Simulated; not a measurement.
# N on a Ta(111) slab cut from the Fm-3m phase: a line through a two-coordinate scan

Aim: follow the energy of N on a Ta(111) slab cut from the Fm-3m phase (3 atoms of substrate and one adsorbate in a 1 × 1 cell) along one coordinate, height of N4 above the plane of Ta3, with the other held at position of N4 along the long diagonal of the hexagonal surface cell, from above Ta3 = 2.25 Å.

Computed with an electronic-structure code (DFT LDA, scalar-relativistic, plane waves, PAW, unless a step's input says otherwise).

29 further runs of the same task are left out: 29 set aside as unsound or not needed. Runs told in other sessions of the task aren't counted.

## 1. The starting structure

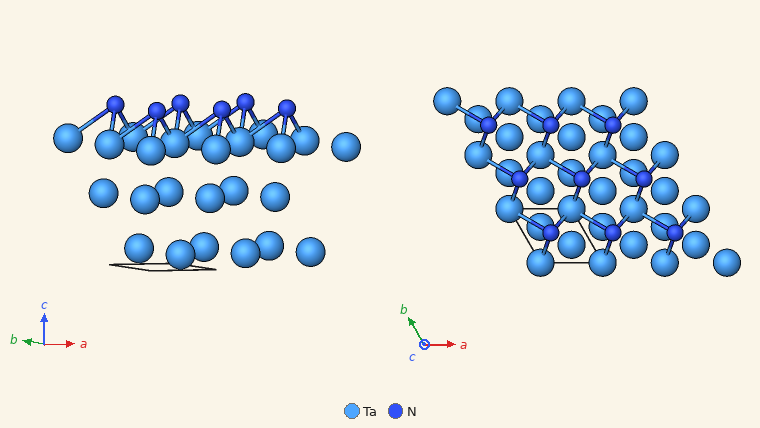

The starting structure, seen from the side (left, normal up) and from above (right) (tantalum blue, nitrogen blue; 3×3 surface cells (two deep in side views), with atoms on the cell's edges repeated; the outline under the slab is one cell, and the vacuum is left out).

Structure file:

```cif
data_structure
_symmetry_space_group_name_H-M 'P 1'
_symmetry_Int_Tables_number 1
_cell_length_a 2.9274
_cell_length_b 2.9274
_cell_length_c 21.7804
_cell_angle_alpha 90.000
_cell_angle_beta 90.000
_cell_angle_gamma 120.000
_cell_volume 161.65
loop_
_atom_site_label
_atom_site_type_symbol
_atom_site_fract_x
_atom_site_fract_y
_atom_site_fract_z
_atom_site_occupancy
Ta1 Ta 0.66667 0.33333 0.18365 1
Ta2 Ta 0.33333 0.66667 0.29339 1
Ta3 Ta 0.00000 0.00000 0.40313 1
N1 N 0.44444 0.55556 0.47659 1
```

This is the geometry of the first run shown, built on a cell relaxed beforehand with the same method.

## 2. What is varied

Atoms count from 1 in the order of the input.

N is moved along a line over the surface and along the normal, above a rigid substrate.

- position of N4 along the long diagonal of the hexagonal surface cell, from above Ta3: 9 values from 0.00 to 4.51 Å, periodic
- height of N4 above the plane of Ta3: 8 values from 1.27 to 4.17 Å

Nothing else is relaxed. Points are written as (first, second).

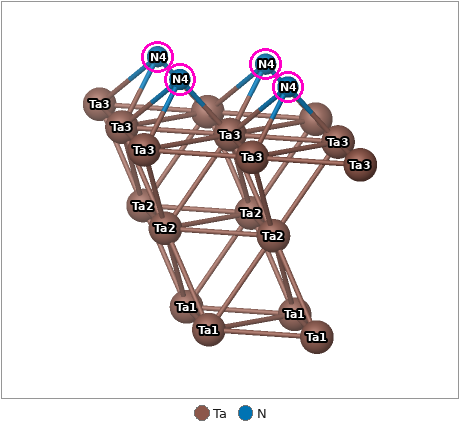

The geometry at (2.25 Å, 1.60 Å). Rings mark the moved atoms.

## 3. The run at (2.25 Å, 1.60 Å)

A dipole layer in the vacuum cancels the field that periodic copies would set up if the slab's two faces differ.

File input.yaml:

```yaml
crystal:
  lattice:
    - [2.9274048678, 0.0, 0.0]
    - [-1.4637024339, 2.5352069827, 0.0]
    - [0.0, 0.0, 21.7804321296]
  atoms:
    - { symbol: Ta, position: [0.6666666667, 0.3333333333, 0.1836510853] }
    - { symbol: Ta, position: [0.3333333333, 0.6666666667, 0.293392529] }
    - { symbol: Ta, position: [0.0, 0.0, 0.4031339726] }
    - { symbol: "N", position: [0.4444444444, -0.4444444444, 0.4765944068], spin: 3.0 }
basis:
  ecutwfc: 420
kpoints:
  mp_grid: { grid: [9, 9, 1] }
hamiltonian:
  xc: lda
  pseudopotentials: { kind: paw, paw: { folder: soft_1 } }
scf:
  occupations: { method: gaussian, width: 0.1 }
output:
  forces: true
  eigenvalues: true
  populations: true
magnetization:
  spin_polarized: true
efield:
  axis: 3
  dipole_correction: true
  ramp_width: 0.04
```

Command:

```sh
$ dft run input.yaml --threads 1 --pin off --max-ram 3072MiB --backend cpu --events-out ev --progress --plain --runs-dir out
```

The log of the run, shortened:

```text
Warning: <dir> the record states the generating functional pbe (its physics header spells it `PBE`), which answers neither for hamiltonian.xc's functional nor for the lda family's — results may be inconsistent (PPs are generated against a specific XC)
[...]
Warning: RAYON_NUM_THREADS=1 ignored (pool sized by the plan → 1); use --threads N
[...]
Pseudopotentials: kind: paw
Pseudopotential: Ta, paw, valence charge 13, recommended cutoff 420 eV (normal), <dir>
Pseudopotential: N, paw, valence charge 5, recommended cutoff 420 eV (normal), <dir>
Functional definition: SPW92
[...]
Crystal: 4 atoms, lattice volume = 161.645 Å³
Basis set: ecut = 420 eV, 3133 PW (Γ)
Bands: 29, of which v1, the nominal top of the filled ones, is band 22 counted from 1 (21 counted from 0)
Symmetry: 2 space group operations
k-points: 25 of 81 (time reversal used)
[...]
Starting moments: Σ|m| = 3 μB on 1 of 4 sites
[...]
SCF iter   1: F=—  HF=-29421.964977 eV  |F-HF|=—  |Δ(HF+E_count)|=         —  Δρ=5.10e-2 (↑4.42e-2 ↓5.10e-2)  dr2=2.12e1  dr2_m=2.80e0  M=0.323 μB ∫|m|=0.780 μB  β_m=0.34  ethr=3.10e-3  p=0.000 e·Å  D=1.81e-7 V/Å  ΔV_dip=-0.00 eV  dr2_dipole=5.31e0  V_vac-E_F(+/−)=7.71/7.71 eV  ⟨swp⟩=7.6  [...]
spin=Collinear: LDOS preconditioning applied to the charge; magnetization (m = ρ↑ − ρ↓) channel mixes plain (no charge-response kernel on spin).
[...]
density mixer auto → msr1: a metal under ldos (density of states about μ 2.05 of a free-electron gas's, 14 screened modes)
[...]
SCF iter  17: F=-29420.235901 eV  HF=-29420.235901 eV  |F-HF|=5.46e-11  |Δ(HF+E_count)|=  3.27e-10  Δρ=7.33e-8 (↑7.33e-8 ↓6.52e-8)  dr2=5.14e-11  dr2_m=2.04e-12  M=0.000 μB ∫|m|=0.000 μB  ethr=1.00e-12  p=-0.137 e·Å  D=-1.53e-1 V/Å  ΔV_dip=3.34 eV  dr2_dipole=5.12e-12  [...]
WARN: the starting moments were not kept: the SCF closed with an absolute magnetisation of 9.1e-6 μB, where they sum to 3 μB in size (1 site). That is at most 0.1 of that sum. Measured as dr2_m measures the in/out step, that magnetisation stands 8.4e-12 eV from none, at or under the [...]
SCF converged after 17 iterations
Magnetization: 0.0000 μB (22.0000 up, 22.0000 down)
Absolute magnetization: 0.0000 μB (∫|ρ↑−ρ↓|, with the PAW one-centre terms)
Spin contamination: 0.0000 ħ² per cell (⟨S²⟩ above its minimum at these occupations)
Per-site moments (μB) at R_I (Å): [(3.945567479557577e-6, 1.2075545079716037), (-2.5258541807768543e-7, 1.207554507451327), (-3.728091251365838e-7, 0.902024785072113), (2.8914700558103676e-7, 0.902024785072113)]
Free energy (F): -29420.235901 eV
[...]
E sigma→0 (E₀):  -29420.228257 eV
Entropy (-TS):   -0.015287 eV (-3.822 meV/atom)
Fermi energy:    2.500641 eV
Dipole field:    D = -0.153265 V/Å  (p = -0.136913 e·Å, saw-weighted, corrected)
Work function:   Φ+ = 8.1269 eV   Φ− = 4.7887 eV
Levels:          The Fermi level and band energies are counted from a zero that moves with the ramp; work functions are not
[...]
--- Forces (eV/Å), atoms counted from 1 ---
  atom   1  Ta    -0.07475778     0.04316142    -0.06059594
  atom   2  Ta    -0.01348571     0.00778598    -0.12466211
  atom   3  Ta    -0.46375237     0.26774756     6.00790544
  atom   4  N      0.55199191    -0.31869268    -5.82264619
[...]
--- Band table (eV; the first three rows and the last of 50) ---
[...]
--- Löwdin populations: 4 sites ---
  site symbol       q [e]    m [muB]
     0     Ta     12.9471     0.0000
     1     Ta     12.9184    -0.0000
     2     Ta     12.5040    -0.0000
     3      N      5.3352     0.0000
  spilling = 0.006710 (of n_electrons = 44.000000)
```

Wall time 38 s (1 thread of Arm Neoverse V2, shared host); peak memory 0.44 GiB.

From the log: work function 8.13 eV (top face), 4.79 eV (bottom face); dipole along +c -0.137 e·Å per cell.

## 4. Point (2.25 Å, 1.92 Å)

input.yaml, as its differences from that of step 3:

```diff
@@ -9,3 +9,3 @@
     - { symbol: Ta, position: [0.0, 0.0, 0.4031339726] }
-    - { symbol: "N", position: [0.4444444444, -0.4444444444, 0.4765944068], spin: 3.0 }
+    - { symbol: "N", position: [0.4444444444, -0.4444444444, 0.4912864936], spin: 3.0 }
 basis:
```

Command:

```sh
$ dft run input.yaml --threads 1 --pin off --max-ram 3072MiB --backend cpu --events-out ev --progress --plain --runs-dir out
```

The log of the run, shortened:

```text
Warning: <dir> the record states the generating functional pbe (its physics header spells it `PBE`), which answers neither for hamiltonian.xc's functional nor for the lda family's — results may be inconsistent (PPs are generated against a specific XC)
[...]
Warning: RAYON_NUM_THREADS=1 ignored (pool sized by the plan → 1); use --threads N
[...]
[... 4 set-up lines as earlier in the session ...]
[...]
Crystal: 4 atoms, lattice volume = 161.645 Å³
Basis set: ecut = 420 eV, 3133 PW (Γ)
Bands: 29, of which v1, the nominal top of the filled ones, is band 22 counted from 1 (21 counted from 0)
[... 1 set-up line as earlier in the session ...]
k-points: 25 of 81 (time reversal used)
[...]
Starting moments: Σ|m| = 3 μB on 1 of 4 sites
[...]
WARN: the starting moments were not kept: the SCF closed with an absolute magnetisation of 1.6e-5 μB, where they sum to 3 μB in size (1 site). That is at most 0.1 of that sum. Measured as dr2_m measures the in/out step, that magnetisation stands 3.4e-11 eV from none, at or under the [...]
Absolute magnetization: 0.0000 μB (∫|ρ↑−ρ↓|, with the PAW one-centre terms)
Spin contamination: 0.0000 ħ² per cell (⟨S²⟩ above its minimum at these occupations)
Per-site moments (μB) at R_I (Å): [(-3.4706466924785366e-6, 1.2075545079716037), (1.1118665309675982e-6, 1.207554507451327), (1.372910058028398e-6, 1.0026528375402728), (-5.231335359864345e-6, 1.0026528375402728)]
Free energy (F): -29418.415118 eV
[...]
E sigma→0 (E₀):  -29418.406875 eV
Entropy (-TS):   -0.016486 eV (-4.121 meV/atom)
Fermi energy:    2.549832 eV
Dipole field:    D = -0.155597 V/Å  (p = -0.138996 e·Å, saw-weighted, corrected)
Work function:   Φ+ = 8.1571 eV   Φ− = 4.7681 eV
Levels:          The Fermi level and band energies are counted from a zero that moves with the ramp; work functions are not
[...]
--- Forces (eV/Å), atoms counted from 1 ---
  atom   1  Ta    -0.01499437     0.00865700     0.02915549
  atom   2  Ta    -0.04368346     0.02522066    -0.12419587
  atom   3  Ta    -0.31742560     0.18326575     5.25224902
  atom   4  N      0.37610451    -0.21714404    -5.15741436
[...]
--- Band table (eV; the first three rows and the last of 50) ---
[...]
--- Löwdin populations: 4 sites ---
  site symbol       q [e]    m [muB]
     0     Ta     12.9580    -0.0000
     1     Ta     12.8878     0.0000
     2     Ta     12.5607     0.0000
     3      N      5.2987    -0.0000
  spilling = 0.006701 (of n_electrons = 44.000000)
```

Run time: 34 s. Hardware: 1 thread of Arm Neoverse V2, shared host; peak memory 0.44 GiB.

From the log: work function 8.16 eV (top face), 4.77 eV (bottom face); dipole along +c -0.139 e·Å per cell.

## 5. Point (2.25 Å, 2.25 Å)

input.yaml, as its differences from that of step 4:

```diff
@@ -9,3 +9,3 @@
     - { symbol: Ta, position: [0.0, 0.0, 0.4031339726] }
-    - { symbol: "N", position: [0.4444444444, -0.4444444444, 0.4912864936], spin: 3.0 }
+    - { symbol: "N", position: [0.4444444444, -0.4444444444, 0.5064377081], spin: 3.0 }
 basis:
```

Command:

```sh
$ dft run input.yaml --threads 1 --pin off --max-ram 3072MiB --backend cpu --events-out ev --progress --plain --runs-dir out
```

The log of the run, shortened:

```text
[...]
SCF converged after 29 iterations
Stability not told: the lowest value that the SCF's own minimisation read on its close, 1.1e-1 (residual 4.2e-5), is positive but too near zero to vouch for directions that it does not look along, and a probe of this close gave no reading: no lower mode is shown, and none is ruled out
Magnetization: -0.2954 μB (21.8523 up, 22.1477 down)
Absolute magnetization: 0.4713 μB (∫|ρ↑−ρ↓|, with the PAW one-centre terms)
Spin contamination: 0.0784 ħ² per cell (⟨S²⟩ above its minimum at these occupations)
Per-site moments (μB) at R_I (Å): [(0.008339017425489688, 1.2075545079716037), (0.003983342192139974, 1.207554507451327), (0.03417583595489485, 1.1133125022382508), (-0.35316144959793977, 1.1133125022382508)]
Free energy (F): -29416.919068 eV
[...]
E sigma→0 (E₀):  -29416.907483 eV
Entropy (-TS):   -0.023171 eV (-5.793 meV/atom)
Fermi energy:    2.593810 eV
Dipole field:    D = -0.152660 V/Å  (p = -0.136372 e·Å, saw-weighted, corrected)
Work function:   Φ+ = 8.0970 eV   Φ− = 4.7720 eV
Levels:          The Fermi level and band energies are counted from a zero that moves with the ramp; work functions are not
[...]
--- Forces (eV/Å), atoms counted from 1 ---
  atom   1  Ta     0.01558977    -0.00900076    -0.01449539
  atom   2  Ta    -0.08868765     0.05120384    -0.21559458
  atom   3  Ta    -0.02710464     0.01564887     4.21200579
  atom   4  N      0.10020247    -0.05785192    -3.98196923
[...]
--- Band table (eV; the first three rows and the last of 50) ---
[...]
--- Löwdin populations: 4 sites ---
  site symbol       q [e]    m [muB]
     0     Ta     12.9609     0.0121
     1     Ta     12.8700     0.0061
     2     Ta     12.6168     0.0659
     3      N      5.2611    -0.3832
  spilling = 0.006619 (of n_electrons = 44.000000)
```

Wall time 3.4 min (1 thread of Arm Neoverse V2, shared host); peak memory 0.69 GiB.

From the log: work function 8.10 eV (top face), 4.77 eV (bottom face); dipole along +c -0.136 e·Å per cell.

(Part 1 of 2 ends here.)
